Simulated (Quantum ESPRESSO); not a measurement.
# Angle-resolved view of monolayer H-MoS2, strain +3 %, part 4 of 4

Aim: the bands that angle-resolved photoemission would see on monolayer H-MoS2, strain +3 %, and the vacuum level.

Quantum ESPRESSO 7.5; DFT, PBEsol, plane waves, ultrasoft GBRV pseudopotentials, scalar-relativistic.

So far, gap on the k-mesh (eV): step 3 (relaxation) 0.944; step 4 (self-consistent run) 0.944.

**6. Bands by layer**

The bands are solved at chosen points on the fixed potential, and their plane-wave coefficients give each state's share by layer.

bands.in reads:

```
&control
  calculation = 'bands'
  prefix = 'pes'
  outdir = './tmp'
  pseudo_dir = './pp'
  verbosity = 'high'
/
&system
  ibrav = 0
  nat = 3
  ntyp = 2
  ecutwfc = 40.0
  ecutrho = 200.0
  occupations = 'smearing'
  nbnd = 21
  smearing = 'fd'
  degauss = 0.00147
/
&electrons
  conv_thr = 1.8e-08
  mixing_beta = 0.3
  electron_maxstep = 120
  mixing_mode = 'local-TF'
  diago_full_acc = .true.
/
ATOMIC_SPECIES
S 32.0600 s_pbesol_v1.4.uspp.F.UPF
Mo 95.9500 mo_pbesol_v1.uspp.F.UPF
CELL_PARAMETERS angstrom
 3.264069800 0.000000000 0.000000000
 -1.632034900 2.826766050 0.000000000
 0.000000000 0.000000000 18.130295280
ATOMIC_POSITIONS crystal
S 0.666666670 0.333333330 0.583556310
Mo 0.333333330 0.666666670 0.500000000
S 0.666666670 0.333333330 0.416443690
K_POINTS crystal
48
 0.33333333 0.33333333 0.00000000 1
 0.31666667 0.31666667 0.00000000 1
 0.30000000 0.30000000 0.00000000 1
 0.28333333 0.28333333 0.00000000 1
 0.26666667 0.26666667 0.00000000 1
 0.25000000 0.25000000 0.00000000 1
 ! [... 40 more points ...]
 0.36666667 0.26666667 0.00000000 1
 0.35000000 0.30000000 0.00000000 1
```

On the command line:

```
$ OMP_NUM_THREADS=1 mpirun -n 4 pw.x -nk 4 -in bands.in > bands.out
```

The program printed:

```text
[banner, memory and clock lines left out]
Program PWSCF v.7.5 starts

          URL

     Atomic positions and unit cell read from directory:
     ./tmp/pes.save/

     Message from routine setup:
     using ibrav=0 with symmetry is DISCOURAGED, use correct ibrav instead

     G-vector sticks info

     bravais-lattice index     =            0
     lattice parameter (alat)  =       6.1682  a.u.
     unit-cell volume          =    1128.8878 (a.u.)^3
     number of atoms/cell      =            3
     number of atomic types    =            2
     number of electrons       =        26.00
     number of Kohn-Sham states=           21
     kinetic-energy cutoff     =      40.0000  Ry
     charge density cutoff     =     200.0000  Ry
     Exchange-correlation= SLA  PW   PSX  PSC
                           (   1   4  10   8   0   0   0)

     celldm(1)=   6.168198  celldm(2)=   0.000000  celldm(3)=   0.000000
     celldm(4)=   0.000000  celldm(5)=   0.000000  celldm(6)=   0.000000

     crystal axes: (cart. coord. in units of alat)
               a(1) = (   1.000000   0.000000   0.000000 )
               a(2) = (  -0.500000   0.866025   0.000000 )
               a(3) = (   0.000000   0.000000   5.554506 )

     reciprocal axes: (cart. coord. in units 2 pi/alat)
               b(1) = (  1.000000  0.577351 -0.000000 )
               b(2) = (  0.000000  1.154701  0.000000 )
               b(3) = (  0.000000 -0.000000  0.180034 )

     PseudoPot. # 1 for S  read from file:
     ./pp/s_pbesol_v1.4.uspp.F.UPF
     Pseudo is Ultrasoft + core correction, Zval =  6.0
     Generated by new atomic code, or converted to UPF format
     Using radial grid of  907 points,  6 beta functions with:
                l(1) =   0
                l(2) =   0
                l(3) =   1
                l(4) =   1
                l(5) =   2
                l(6) =   2
     Q(r) pseudized with  8 coefficients,  rinner =    1.300   1.300   1.300
                                                       1.300   1.300

     PseudoPot. # 2 for Mo read from file:
     ./pp/mo_pbesol_v1.uspp.F.UPF
     Pseudo is Ultrasoft + core correction, Zval = 14.0
     Generated by new atomic code, or converted to UPF format
     Using radial grid of  889 points,  6 beta functions with:
                l(1) =   0
                l(2) =   0
                l(3) =   1
                l(4) =   1
                l(5) =   2
                l(6) =   2
     Q(r) pseudized with  6 coefficients,  rinner =    1.000   1.000   1.000
                                                       1.000   1.000

     atomic species   valence    mass     pseudopotential
     S                 6.00    32.06000     S ( 1.00)
     Mo               14.00    95.95000     Mo( 1.00)

     12 Sym. Ops. (no inversion) found

                                    s                        frac. trans.

      isym =  1     identity

 cryst.   s( 1) = (     1          0          0      )
                  (     0          1          0      )
                  (     0          0          1      )

 cart.    s( 1) = (  1.0000000 -0.0000000  0.0000000 )
                  (  0.0000000  1.0000000  0.0000000 )
                  (  0.0000000  0.0000000  1.0000000 )

      isym =  2     180 deg rotation - cart. axis [0,1,0]

 cryst.   s( 2) = (    -1          0          0      )
                  (     1          1          0      )
                  (     0          0         -1      )

 cart.    s( 2) = ( -1.0000000 -0.0000000  0.0000000 )
                  (  0.0000000  1.0000000  0.0000000 )
                  (  0.0000000  0.0000000 -1.0000000 )

      isym =  3     120 deg rotation - cryst. axis [0,0,1]

 cryst.   s( 3) = (     0          1          0      )
                  (    -1         -1          0      )
                  (     0          0          1      )

 cart.    s( 3) = ( -0.5000000 -0.8660258  0.0000000 )
                  (  0.8660250 -0.5000000  0.0000000 )
                  (  0.0000000  0.0000000  1.0000000 )

      isym =  4     120 deg rotation - cryst. axis [0,0,-1]

 cryst.   s( 4) = (    -1         -1          0      )
                  (     1          0          0      )
                  (     0          0          1      )

 cart.    s( 4) = ( -0.5000000  0.8660258  0.0000000 )
                  ( -0.8660250 -0.5000000  0.0000000 )
                  (  0.0000000  0.0000000  1.0000000 )

      isym =  5     180 deg rotation - cryst. axis [1,-1,0]

 cryst.   s( 5) = (     0         -1          0      )
[...]
cart.    s( 5) = (  0.5000000 -0.8660258  0.0000000 )
[...]
isym =  6     180 deg rotation - cryst. axis [2,1,0]

 cryst.   s( 6) = (     1          1          0      )
[...]
cart.    s( 6) = (  0.5000000  0.8660258  0.0000000 )
[...]
isym =  7     inv. 180 deg rotation - cart. axis [0,0,1]

 cryst.   s( 7) = (     1          0          0      )
[...]
cart.    s( 7) = (  1.0000000 -0.0000000  0.0000000 )
[...]
isym =  8     inv. 180 deg rotation - cart. axis [1,0,0]

 cryst.   s( 8) = (    -1          0          0      )
[...]
cart.    s( 8) = ( -1.0000000 -0.0000000  0.0000000 )
[...]
isym =  9     inv.  60 deg rotation - cryst. axis [0,0,1]

 cryst.   s( 9) = (    -1         -1          0      )
[...]
cart.    s( 9) = ( -0.5000000  0.8660258  0.0000000 )
[...]
isym = 10     inv.  60 deg rotation - cryst. axis [0,0,-1]

 cryst.   s(10) = (     0          1          0      )
[...]
cart.    s(10) = ( -0.5000000 -0.8660258  0.0000000 )
[...]
isym = 11     inv. 180 deg rotation - cryst. axis [0,1,0]

 cryst.   s(11) = (     1          1          0      )
                  (     0         -1          0      )
                  (     0          0          1      )

 cart.    s(11) = (  0.5000000  0.8660258  0.0000000 )
                  (  0.8660250 -0.5000000  0.0000000 )
                  (  0.0000000  0.0000000  1.0000000 )

      isym = 12     inv. 180 deg rotation - cryst. axis [1,1,0]

 cryst.   s(12) = (     0         -1          0      )
                  (    -1          0          0      )
                  (     0          0          1      )

 cart.    s(12) = (  0.5000000 -0.8660258  0.0000000 )
                  ( -0.8660250 -0.5000000  0.0000000 )
                  (  0.0000000  0.0000000  1.0000000 )

   Cartesian axes

     site n.     atom                  positions (alat units)
         1        S      tau(   1) = (   0.5000000   0.2886750   3.2413670  )
[...]
k(   10) = (   0.1833333   0.3175428   0.0000000), wk =   0.0416667
        k(   11) = (   0.1666667   0.2886753   0.0000000), wk =   0.0416667
        k(   12) = (   0.1500000   0.2598077   0.0000000), wk =   0.0416667
        k(   13) = (   0.1333333   0.2309402   0.0000000), wk =   0.0416667
        k(   14) = (   0.1166667   0.2020727   0.0000000), wk =   0.0416667
        k(   15) = (   0.1000000   0.1732052   0.0000000), wk =   0.0416667
        k(   16) = (   0.0833333   0.1443376   0.0000000), wk =   0.0416667
[...]
cryst. coord.
[...]
k(   41) = (   0.4666667   0.0666667   0.0000000), wk =   0.0416667
        k(   42) = (   0.4500000   0.1000000   0.0000000), wk =   0.0416667
        k(   43) = (   0.4333333   0.1333333   0.0000000), wk =   0.0416667
        k(   44) = (   0.4166667   0.1666667   0.0000000), wk =   0.0416667
        k(   45) = (   0.4000000   0.2000000   0.0000000), wk =   0.0416667
        k(   46) = (   0.3833333   0.2333333   0.0000000), wk =   0.0416667
        k(   47) = (   0.3666667   0.2666667   0.0000000), wk =   0.0416667
        k(   48) = (   0.3500000   0.3000000   0.0000000), wk =   0.0416667

     Dense  grid:    53795 G-vectors     FFT dimensions: (  27,  27, 160)

     Smooth grid:    38681 G-vectors     FFT dimensions: (  25,  25, 144)

     Dynamical RAM for                 wfc:       1.55 MB

     Dynamical RAM for     wfc (w. buffer):       1.55 MB

     Dynamical RAM for           str. fact:       1.64 MB

     Dynamical RAM for           local pot:       0.00 MB

     Dynamical RAM for          nlocal pot:       3.97 MB

     Dynamical RAM for                qrad:       2.27 MB

     Dynamical RAM for          rho,v,vnew:       5.13 MB

     Dynamical RAM for           G-vectors:       3.37 MB

     Dynamical RAM for          h,s,v(r/c):       0.08 MB

     Dynamical RAM for          <psi|beta>:       0.02 MB

     Dynamical RAM for                 psi:       3.09 MB

     Dynamical RAM for                hpsi:       3.09 MB

     Dynamical RAM for                spsi:       3.09 MB

     Dynamical RAM for      wfcinit/wfcrot:       3.10 MB

     Dynamical RAM for           addusdens:      39.19 MB

     The potential is recalculated from file :
     ./tmp/pes.save/charge-density

     negative rho (up, down):  2.696E-03 0.000E+00
     Starting wfcs are   21 randomized atomic wfcs

     Band Structure Calculation
     Davidson diagonalization with overlap

     Computing kpt #:     1  of    12 on this pool

     Computing kpt #:     2  of    12 on this pool

     Computing kpt #:     3  of    12 on this pool

     Computing kpt #:     4  of    12 on this pool

     Computing kpt #:     5  of    12 on this pool

     Computing kpt #:     6  of    12 on this pool

     Computing kpt #:     7  of    12 on this pool

     Computing kpt #:     8  of    12 on this pool

     Computing kpt #:     9  of    12 on this pool

     Computing kpt #:    10  of    12 on this pool

     Computing kpt #:    11  of    12 on this pool

     Computing kpt #:    12  of    12 on this pool

     ethr =  6.92E-11,  avg # of iterations = 55.2

     End of band structure calculation

          k = 0.3333 0.5774 0.0000 (  4830 PWs)   bands (ev):

   -61.6679 -35.9238 -35.8842 -35.7508 -12.9077 -12.6422  -6.1127  -5.2945
    -4.8362  -4.4087  -3.5555  -2.7203  -0.9545   0.4320   2.4173   2.5650
     3.7303   6.1337   6.8175   8.6489   9.3916

          k = 0.3167 0.5485 0.0000 (  4828 PWs)   bands (ev):

   -61.6680 -35.9278 -35.8786 -35.7511 -12.9163 -12.6463  -6.0949  -5.3839
    -4.7496  -4.3840  -3.5802  -2.6937  -0.9872   0.4755   2.4208   2.5255
     3.7192   6.1340   6.8679   8.6014   9.3058

          k = 0.3000 0.5196 0.0000 (  4830 PWs)   bands (ev):

   -61.6684 -35.9348 -35.8665 -35.7519 -12.9440 -12.6589  -6.0404  -5.5429
    -4.6007  -4.3092  -3.6454  -2.6195  -1.0776   0.5964   2.4083   2.4221
     3.6929   6.1724   6.9803   8.4611   9.0593

          k = 0.2833 0.4907 0.0000 (  4824 PWs)   bands (ev):

   -61.6691 -35.9401 -35.8523 -35.7533 -12.9928 -12.6803  -5.9487  -5.6880
    -4.5015  -4.1593  -3.7313  -2.5138  -1.2018   0.7659   2.2276   2.4073
     3.6626   6.2691   7.1196   8.2513   8.7106

          k = 0.2667 0.4619 0.0000 (  4816 PWs)   bands (ev):

   -61.6700 -35.9421 -35.8374 -35.7554 -13.0636 -12.7101  -5.8208  -5.7980
    -4.4607  -3.9545  -3.8201  -2.3915  -1.3346   0.9528   2.0078   2.3654
     3.6365   6.4111   7.2638   7.9969   8.3360

          k = 0.2500 0.4330 0.0000 (  4812 PWs)   bands (ev):

   -61.6713 -35.9401 -35.8223 -35.7582 -13.1558 -12.7476  -5.8673  -5.6585
    -4.4547  -3.8996  -3.7343  -2.2634  -1.4576   1.1316   1.7767   2.2928
     3.6147   6.5698   7.3640   7.7117   8.0108

          k = 0.2333 0.4041 0.0000 (  4828 PWs)   bands (ev):

   -61.6729 -35.9339 -35.8076 -35.7616 -13.2676 -12.7917  -5.8963  -5.4651
    -4.4763  -3.9615  -3.5187  -2.1369  -1.5589   1.2843   1.5603   2.1934
     3.5894   6.6900   7.3272   7.4067   7.8131

          k = 0.2167 0.3753 0.0000 (  4818 PWs)   bands (ev):

   -61.6748 -35.9235 -35.7933 -35.7656 -13.3958 -12.8409  -5.8892  -5.2446
    -4.5224  -4.0001  -3.3215  -2.0174  -1.6307   1.3705   1.4114   2.0759
     3.5481   6.6456   7.0937   7.2617   7.6807

          k = 0.2000 0.3464 0.0000 (  4812 PWs)   bands (ev):

[...]
3.4795   6.4136   6.7836   7.1989   7.6523

          k = 0.1833 0.3175 0.0000 (  4820 PWs)   bands (ev):

[...]
3.3765   6.1246   6.4844   7.0056   7.7950

          k = 0.1667 0.2887 0.0000 (  4816 PWs)   bands (ev):

[...]
3.2382   5.8356   6.2012   6.7701   7.9564

          k = 0.1500 0.2598 0.0000 (  4812 PWs)   bands (ev):

[...]
3.0690   5.5632   5.9376   6.5339   7.8192

          k = 0.1333 0.2309 0.0000 (  4806 PWs)   bands (ev):

[...]
2.8771   5.3135   5.6963   6.3077   7.4861

          k = 0.1167 0.2021 0.0000 (  4794 PWs)   bands (ev):

[...]
2.6728   5.0890   5.4793   6.0937   7.0417

          k = 0.1000 0.1732 0.0000 (  4797 PWs)   bands (ev):

[...]
2.4672   4.8910   5.2882   5.8879   6.6078

          k = 0.0833 0.1443 0.0000 (  4799 PWs)   bands (ev):

[...]
2.2716   4.7197   5.1243   5.6769   6.2239

[...]
k = 0.4667 0.3464 0.0000 (  4844 PWs)   bands (ev):

[...]
3.3165   5.2949   7.2715   7.5335   8.1138

          k = 0.4500 0.3753 0.0000 (  4834 PWs)   bands (ev):

[...]
3.2587   5.3966   7.5757   7.7436   8.1598

          k = 0.4333 0.4041 0.0000 (  4834 PWs)   bands (ev):

[...]
3.3041   5.5184   7.9286   8.0079   8.2449

          k = 0.4167 0.4330 0.0000 (  4816 PWs)   bands (ev):

[...]
3.4000   5.6502   8.1350   8.1859   8.3763

          k = 0.4000 0.4619 0.0000 (  4816 PWs)   bands (ev):

   -61.6692 -35.9605 -35.8296 -35.7536 -12.9976 -12.6897  -5.9220  -5.8757
    -4.7177  -3.8048  -3.5794  -2.5054  -1.2041   0.8379   2.1373   2.6085
     3.5051   5.7851   7.7733   8.3085   8.6382

          k = 0.3833 0.4907 0.0000 (  4834 PWs)   bands (ev):

   -61.6687 -35.9497 -35.8473 -35.7525 -12.9639 -12.6714  -5.9718  -5.7470
    -4.6973  -3.9086  -3.7197  -2.5689  -1.1309   0.7028   2.2948   2.5153
     3.6002   5.9163   7.4070   8.4158   8.9074

          k = 0.3667 0.5196 0.0000 (  4834 PWs)   bands (ev):

   -61.6683 -35.9385 -35.8642 -35.7516 -12.9352 -12.6562  -6.0472  -5.5616
    -4.7009  -4.1919  -3.6400  -2.6382  -1.0513   0.5726   2.4320   2.4551
     3.6730   6.0323   7.0971   8.5217   9.1418

          k = 0.3500 0.5485 0.0000 (  4822 PWs)   bands (ev):

   -61.6680 -35.9285 -35.8781 -35.7510 -12.9152 -12.6459  -6.0957  -5.3860
    -4.7656  -4.3662  -3.5793  -2.6963  -0.9833   0.4719   2.4250   2.5288
     3.7166   6.1114   6.8873   8.6105   9.3189

     XML data file, pseudopotentials, collected wavefunctions

                                        0.00s GPU  (     756 calls)
```

Wall time 20 s (4 MPI ranks of Arm Neoverse V1, shared host).

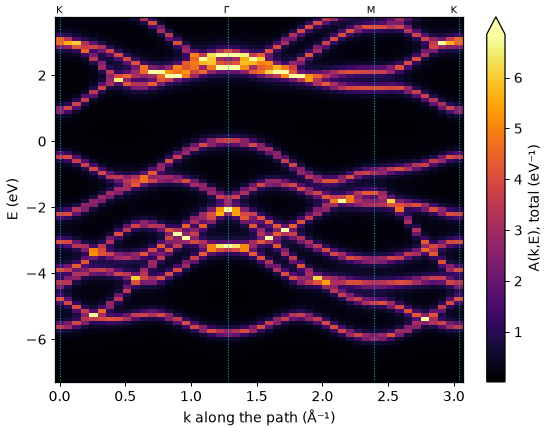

A(k,E), total over k along the path and E. Zero: valence-band maximum.

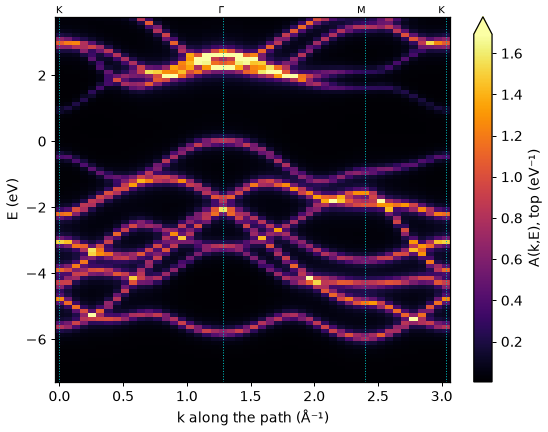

A(k,E), top over k along the path and E. Zero: valence-band maximum.

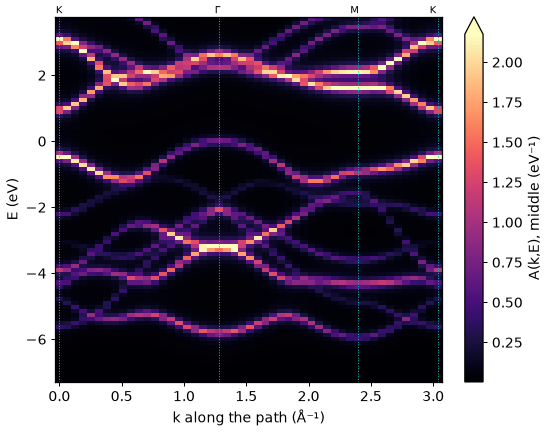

A(k,E), middle over k along the path and E. Zero: valence-band maximum.

Peaks of A(k,E) at the labelled points: for each region the eleven nearest the zero at most, each over 6 % of that point's highest, and the highest may be left out; weight and spread sum the levels within three half widths or 0.3 eV, so near peaks share levels. Peaks of the spectral function, the first 40 of 75 rows:

```csv
point,weight on,E (eV),A (1/eV),weight near the peak,rms spread of levels (eV)
K,total,-5.59,3.989,1,0
K,total,-4.79,4.137,1,0
K,total,-4.33,4.245,1,0
K,total,-3.89,4.176,1,0
K,total,-3.05,4.054,1,0
K,total,-2.21,4.046,1,0
K,total,-0.45,3.974,1,0
K,total,0.95,3.996,1,0
K,total,2.93,4.909,2,0.074
K,total,3.07,4.952,2,0.074
K,top,-5.59,0.935,0.233,0
K,top,-4.79,1.253,0.305,0
K,top,-4.33,1.138,0.267,0
K,top,-3.89,1.142,0.273,0
K,top,-3.05,1.517,0.377,0
K,top,-2.21,1.191,0.294,0
K,top,-0.45,0.41,0.102,0
K,top,0.95,0.192,0.047,0
K,top,2.93,1.266,0.407,0.067
K,middle,-5.59,0.448,0.112,0
K,middle,-4.79,0.275,0.061,0
K,middle,-4.33,0.658,0.154,0
K,middle,-3.89,1.144,0.282,0
K,middle,-2.21,0.493,0.121,0
K,middle,-0.45,2.367,0.598,0
K,middle,0.95,2.016,0.506,0
K,middle,3.07,2.337,0.741,0.066
Γ,total,-5.81,3.98,1,0
Γ,total,-3.21,7.999,2,0
Γ,total,-2.07,8.215,2,0
Γ,total,-1.75,4.473,1,0
Γ,total,0.01,3.968,1,0
Γ,total,2.27,8.276,2,0
Γ,total,2.65,8.265,2,0
Γ,top,-5.81,0.904,0.227,0
Γ,top,-3.21,1,0.248,0
Γ,top,-2.07,1.596,0.383,0
Γ,top,-1.75,1.297,0.302,0
Γ,top,0.01,0.871,0.219,0
Γ,top,2.27,2.249,0.54,0
```

States with weight above 0.08 nearest the zero at K of the zone, within the window kept, -5.9 to 3.8 eV (levels that the program groups as degenerate share a row):

```csv
E (eV),"weight, total","weight, top","weight, middle"
-5.60,1.00,0.23,0.11
-4.78,1.00,0.30,0.06
-4.32,1.00,0.27,0.15
-3.90,1.00,0.27,0.28
-3.04,1.00,0.38,0.02
-2.21,1.00,0.29,0.12
-0.44,1.00,0.10,0.60
0.94,1.00,0.05,0.51
2.93,1.00,0.29,0.20
3.08,1.00,0.12,0.54
```

States with weight above 0.08 nearest the zero at Γ of the zone, within the window kept, -5.9 to 3.8 eV (levels that the program groups as degenerate share a row):

```csv
E (eV),"weight, total","weight, top","weight, middle"
-5.81,1.00,0.23,0.35
-3.21,2.00,0.25,0.88
-2.08,2.00,0.38,0.33
-1.75,1.00,0.30,0.05
0.00,1.00,0.22,0.19
2.26,2.00,0.54,0.28
2.64,2.00,0.64,0.48
```

States with weight above 0.08 nearest the zero at M of the zone, within the window kept, -5.9 to 3.8 eV (levels that the program groups as degenerate share a row):

```csv
E (eV),"weight, total","weight, top","weight, middle"
-5.95,1.00,0.27,0.16
-4.87,1.00,0.33,0.06
-4.32,1.00,0.25,0.29
-3.61,1.00,0.21,0.14
-1.90,1.00,0.32,0.09
-1.57,1.00,0.30,0.10
-0.92,1.00,0.17,0.34
1.62,1.00,0.06,0.70
2.14,1.00,0.07,0.56
3.47,1.00,0.20,0.18
```

**7. Results**

```yaml
ionisation_potential: 5.75 eV
electron_affinity_kohn_sham: 4.80 eV
```

The valence top of monolayer H-MoS2, strain +3 % lies 5.75 eV below the vacuum and the lowest empty level 4.80 eV. The gap on the path is indirect, from Γ to K. The strain counts from the parent's lattice, not from this functional's own. The affinity uses the Kohn–Sham gap, which is too small, so the true affinity is lower and the true ionisation potential usually higher.

[Logs are printed without paths, hosts, clocks, repeated set-up lines and the standing remarks that a program may print on its own settings, such as how far it seeks lower states.]

[Hosts, paths, dates, database ids (printed as entryN), source tags and the programs' standing remarks are cut or masked in the printed files.]

[Maps of the electrostatic potential energy from the unnamed code leave out the sawtooth potential of an applied field or a dipole correction, so their vacuum need not be flat; work functions include it.]
